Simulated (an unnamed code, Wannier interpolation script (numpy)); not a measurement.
# LaSb: Hall response under strain, part 2 of 2

How sensitive is the Hall response of LaSb to the lattice?

unnamed code; LDA, plane waves, spinors with spin–orbit coupling; Wannier interpolation.

So far, spin Hall conductivity: step 4 (interpolation on dense meshes) -99; step 7 (Berry-phase sums) -64.

## Step 8: SCF on spinors, the unnamed code

Level of this step: LDA plane-wave DFT on spinors with spin-orbit coupling, PAW potentials (unnamed code).

The cell is changed (axial strain +0.040, counted from the unstrained cell), and the chain is run anew.

The cell differs from the one that the last finished run ended in (c 4.635 → 4.500 Å, α 60.0 → 61.0°, β 60.0 → 61.0°, γ 60.0 → 58.0°; other edges change by under 0.2 %).

Input file input.yaml:

```yaml
crystal:
  lattice:
    - [0.0, 3.18198429, 3.3748]
    - [3.18198429, 0.0, 3.3748]
    - [3.18198429, 3.18198429, 0.0]
  atoms:
    - { symbol: La, position: [0.0, 0.0, 0.0] }
    - { symbol: Sb, position: [0.5, 0.5, 0.5] }
kpoints:
  mp_grid: { grid: [6, 6, 6] }
  band_path:
    path:
      - [0.0, 0.0, 0.0]
      - [0.0, 0.5, 0.5]
      - [0.25, 0.75, 0.5]
      - [0.0, 0.5, 0.0]
      - [0.0, 0.0, 0.0]
      - [0.5, 0.5, 0.0]
    npoints: 15
scf:
  occupations: { method: fermi_dirac, width: 0.05 }
  n_extra_bands: 34
  max_iter: 120
hamiltonian:
  xc: lda
magnetization:
  noncollinear: true
  spin_orbit: true
output:
  write_bands: true
  eigenvalues: true
checkpoint:
  write: ck
```

Launch:

```
$ dft run input.yaml --threads 2 --pin off --max-ram 5120MiB --backend cpu --events-out ev --progress --plain --runs-dir out
```

Numbers of over 12 decimals in the logs are rounded to 6 here.

The log of the run:

```text
[...]
Crystal: 2 atoms, lattice volume = 68.340 Å³
Basis set: ecut = 420 eV, 1339 PW (Γ)
Bands: 60, of which v1, the nominal top of the filled ones, is band 26 counted from 1 (25 counted from 0)
Symmetry: 16 space group operations + 16 with time reversal
[...]
k-points: 30 of 216
Projection manifold: j_resolved (fully-relativistic pseudo-atomic orbitals)
[...]
k-point 0: bands = [... 22 lower, 9.6822, 9.6822, 9.7751, 9.7751, 10.3673, 10.3673, 10.7228, 10.7228, ... 30 higher]
  k-point 1: bands = [... 22 lower, 8.7606, 8.7606, 8.9868, 8.9868, 10.6341, 10.6341, 10.8414, 10.8414, ... 30 higher]
  k-point 2: bands = [... 22 lower, 7.8912, 7.8912, 8.1424, 8.1424, 10.8835, 10.8835, 11.1855, 11.1855, ... 30 higher]
  k-point 29: bands = [... 22 lower, 8.9538, 8.9538, 9.1028, 9.1028, 9.4426, 9.4426, 11.3068, 11.3068, ... 30 higher]
[key lines of the parts left out:]
SCF converged after 8 iterations
Magnetization: |M| = 0.0000 μB,  M = (+0.0000, +0.0000, +0.0000) μB
Free energy (F): -12421.860729 eV
Fermi energy:    9.382373 eV
```

It took 34 s on 2 threads of Arm Neoverse V1, shared host; peak memory 0.65 GiB; 67 s of CPU time.

Read from the output:

```
Fermi energy : 9.382 eV
```

The run, held to time reversal, converged; its Fermi energy lies at 9.38 eV on this program's zero.

## Step 9: The Wannier set

The Wannier step is made anew for this run.

Trial orbitals: La 6s, La 6p, La 5d, La 4f, Sb 5s and Sb 5p (40 spinor functions). The windows are counted from the Fermi energy of the run before: outer to 23.6 eV above it, frozen to 3.0 eV.

input.yaml, the sections that differ from step 8:

```yaml
kpoints:
  mp_grid: { grid: [6, 6, 6] }
checkpoint:
  read: ck
output:
  wannier:
    kmesh: [4, 4, 4]
    projections:
      - { species: La, l: s, shell: 6 }
      - { species: La, l: p, shell: 6 }
      - { species: La, l: d, shell: 5 }
      - { species: La, l: f, shell: 4 }
      - { species: Sb, l: s, shell: 5 }
      - { species: Sb, l: p, shell: 5 }
    seedname: w
    disentanglement:
      window: [0.21, 33.01]
      frozen_window: [0.21, 12.38]
      conv_tol: 1.0e-07
      mix: 1.0
    minimise: true
    conv_tol: 1.0e-05
    max_iter: 1500
    write_tb: true
# crystal, scf, hamiltonian, magnetization: as in step 8
```

The log of the run:

```text
[...]
Crystal: 2 atoms, lattice volume = 68.340 Å³
Basis set: ecut = 420 eV, 1339 PW (Γ)
Bands: 60, of which v1, the nominal top of the filled ones, is band 26 counted from 1 (25 counted from 0)
Symmetry: 16 space group operations + 16 with time reversal
[...]
k-points: 30 of 216
Projection manifold: j_resolved (fully-relativistic pseudo-atomic orbitals)
[...]
k-point 0: bands = [... 22 lower, 9.6822, 9.6822, 9.7751, 9.7751, 10.3673, 10.3673, 10.7228, 10.7228, ... 30 higher]
  k-point 1: bands = [... 22 lower, 8.7606, 8.7606, 8.9868, 8.9868, 10.6340, 10.6340, 10.8414, 10.8414, ... 30 higher]
  k-point 2: bands = [... 22 lower, 7.8912, 7.8912, 8.1424, 8.1424, 10.8834, 10.8834, 11.1854, 11.1854, ... 30 higher]
  k-point 29: bands = [... 22 lower, 8.9538, 8.9538, 9.1028, 9.1028, 9.4426, 9.4426, 11.3067, 11.3067, ... 30 higher]
[...]
[key lines of the parts left out:]
SCF converged after 3 iterations
Magnetization: |M| = 0.0000 μB,  M = (+0.0000, +0.0000, +0.0000) μB
Free energy (F): -12421.860729 eV
Fermi energy:    9.382365 eV
```

The job ended after 50 s (2 threads; peak memory 0.77 GiB; 95 s of CPU time).

This step gave:

| Quantity | Value |
| --- | --- |
| gauge-invariant spread | 44.76 Å² |
| total spread | 55.32 Å² |
| line searches of the spread | 55 |
| subspace iterations | 39 |
| mean miss of frozen states between mesh points | 0.007337 eV |

The run warns that some states missed the solver's threshold; the test on the path below shows whether that reached the model.

## Step 10: Berry-phase sums

The script again builds its own model from the overlaps and sums it.

Input file berry.in:

```
seed = w
model = projections
fermi_energy = 9.38237
temperature = 300
threads = 2
electrons = 8
meshes = 16 16 16  32 32 32  48 48 48
reduce_mesh = true
outer_window = 0.21 32.56
frozen_window = 0.21 12.38
subspace_iterations = 15
spread_steps = 150
start = atomic
broadening = 0.1
bands_file = bands.tsv
path = 0 0 0  0 0.5 0.5  0.25 0.75 0.5  -0 0.5 0  0 0 0  0.5 0.5 0
check_window = 1.5
```

Launch:

```
$ python berry.py berry.in
```

The log of the run:

```text
Wannier interpolation of Berry-phase quantities

 bands 92, functions 40, k-points 64 (4 4 4), neighbours 10
 states in the outer window: 64 to 72; frozen: 22 to 28
 subspace: Omega_I = 45.1794 A^2 after 15 iterations; least singular value of the projections 9.69e-02; spread descent 24 steps; share on the trial orbitals 0.9882
 total spread 76.9711 A^2
   n      centre (A)                     spread (A^2)
   1    0.0000    0.0000    0.0000     3.4943
   2    0.0000    0.0000    0.0000     3.4943
   3    0.0000    0.0000    0.0000     3.8669
   4    0.0000    0.0000    0.0000     3.8669
   5    0.0000    0.0000    0.0000     3.9447
   6    0.0000    0.0000    0.0000     3.9447
[...]
sums are averaged over 32 operations of the point group (16 with time reversal)
 Fermi level of the model for 8 electrons at 300 K: 9.4513 eV (+69 meV from the typed one)

 bands on the path within 1.5 eV of the Fermi level: miss against the run's own, r.m.s. 19.6 meV, largest 113 meV (994 levels)
 model ready after 14 s

 anomalous Hall conductivity at the Fermi level (S/cm)
   mesh            T = 0: yz          zx          xy    |  T: yz          zx          xy       seconds   points summed
   16   16   16          0.0         0.0         0.0  |         0.0         0.0         0.0       7.7      4096
   32   32   32          0.0         0.0         0.0  |         0.0         0.0         0.0       7.3      3776
   48   48   48          0.0         0.0         0.0  |         0.0         0.0         0.0      19.6     10432
 mesh 16 16 16: spin Hall z:xy x:yz y:zx    -237.3     -67.4     -81.1; orbital     343.4     -13.3     234.1; Nernst   0.000   0.000   0.000
 mesh 32 32 32: spin Hall z:xy x:yz y:zx    -226.5     -69.9     -82.6; orbital     290.2     -11.3     224.5; Nernst   0.000   0.000   0.000
 mesh 48 48 48: spin Hall z:xy x:yz y:zx    -236.4     -72.1     -82.5; orbital     312.4     -10.4     225.8; Nernst   0.000   0.000   0.000
 largest part removed by the averaging on the shifted mesh 16 16 16 (noise of model and mesh): ahc 0, shc 16, ohc 53

 at the Fermi level, T = 300 K: states below 8.000, density of states 0.333 /eV a cell
[...]
plasma energies xx yy zz (eV):    1.641    1.641    1.482
[...]
spin Hall conductivity ((hbar/e) S/cm); rows current, columns field
   x         0.0        0.0        0.0
             0.0        0.0      -72.1
             0.0       82.5        0.0
   y         0.0        0.0       72.1
             0.0        0.0        0.0
           -82.5        0.0        0.0
   z         0.0     -236.4        0.0
           236.4        0.0        0.0
             0.0        0.0        0.0
 orbital (atom-centred) Hall conductivity ((hbar/e) S/cm); rows current, columns field
   x         0.0        0.0        0.0
             0.0        0.0      -10.4
             0.0     -225.8        0.0
   y         0.0        0.0       10.4
             0.0        0.0        0.0
           225.8        0.0        0.0
   z         0.0      312.4        0.0
          -312.4        0.0        0.0
             0.0        0.0        0.0
[...]
done after 48 s
```

It took 49 s on 2 threads; peak memory 0.45 GiB; 86 s of CPU time.

Counting electrons on the dense mesh moves the Fermi energy by +69 meV from the typed one; the mesh and smearing of the self-consistent run and the miss of the model all enter. All sums of the script use the moved value.

The model follows the run's bands within 1.5 eV of the Fermi energy to 20 meV r.m.s. and 113 meV at worst, inside the 50 and 400 meV that were set as limits.

On the meshes from coarse to fine the spin Hall component z:xy at 300 K reads -237, -226 and -236 (hbar/e) S/cm. The last step changes it by about 4 %.

## Step 11: Trends

```csv
run,spin Hall conductivity ((hbar/e) S/cm),"miss along the path near the Fermi energy, r.m.s. (eV)",core-minutes
unstrained,-99,0.0167,3.4
volume strain +0.030,-64,0.0157,3.2
axial strain +0.040,-236,0.0196,4.4
```

The runs together, line z:xy. Table of spin Hall conductivity, z:xy by shift of the Fermi energy, zero at the neutral filling; values in (hbar/e) S/cm:

```
shift of the Fermi energy (eV)  unstrained  volume strain +0.030  axial strain +0.040
                          -1.4         115                   112                -53.8
                          -1.2         342                   331                  366
                          -1.0         386                   380                  418
                          -0.8         306                   309                  370
                          -0.6         100                   122                  185
                          -0.4       -70.1                 -21.3                  -90
                          -0.2        -200                  -132                 -328
                           0.0       -99.1                 -63.9                 -236
                           0.2       -74.5                 -64.8                 -121
                           0.4       -73.1                   -66                -95.5
                           0.6       -66.9                 -63.4                -82.8
                           0.8       -69.5                 -69.5                -84.3
                           1.0       -84.2                 -90.7                 -102
                           1.2        -148                  -171                 -122
                           1.4        -229                  -281                 -301
```

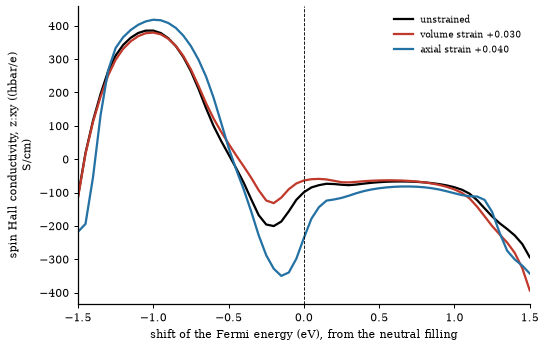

Spin Hall conductivity, z:xy against shift of the Fermi energy.

The three components z:xy, x:yz and y:zx, in (ħ/e) S/cm:

```csv
run,z:xy,x:yz,y:zx
unstrained,-99,-99,-99
volume strain +0.030,-64,-64,-64
axial strain +0.040,-236,-72,-82
```

## Step 12: Summary of results

```json
{"spin Hall conductivity z:xy, unstrained": "-99 (hbar/e) S/cm", "spin Hall conductivity z:xy, volume strain +0.030": "-64 (hbar/e) S/cm", "spin Hall conductivity z:xy, axial strain +0.040": "-236 (hbar/e) S/cm"}
```

**Reading.** The component that moves most, z:xy, spans -236 to -64 (ħ/e) S/cm over the 3 runs whose values stand. Atoms moved with the cell and were not relaxed. The key l_leaves_out is set in some of the runs alone, so the orbital Hall values in their logs rest on different operators. Some of the Wannier steps also ran the program's own minimisation, which adds to their cost and isn't used in the sums. Axial strain changes the main axis by the stated share at fixed volume. Only the intrinsic part is computed; wherever there are carriers, scattering adds side-jump and skew parts of either sign.

[Logs and program files are shortened in this print: banners, set-up blocks, solver, clock and traceback lines can be left out without a mark of their own.]

[Logs are printed without paths, hosts, clocks, repeated set-up lines and the standing remarks that a program may print on its own settings, such as how far it seeks lower states.]

[Hosts, paths, dates, database ids (printed as entryN), source tags and the programs' standing remarks are cut or masked in the printed files.]

[Where a cell is said to come from a database of computed structures, the database is the Materials Project.]

[Lattice constants of own cells that a recipe calls measured were typed without a cited source.]
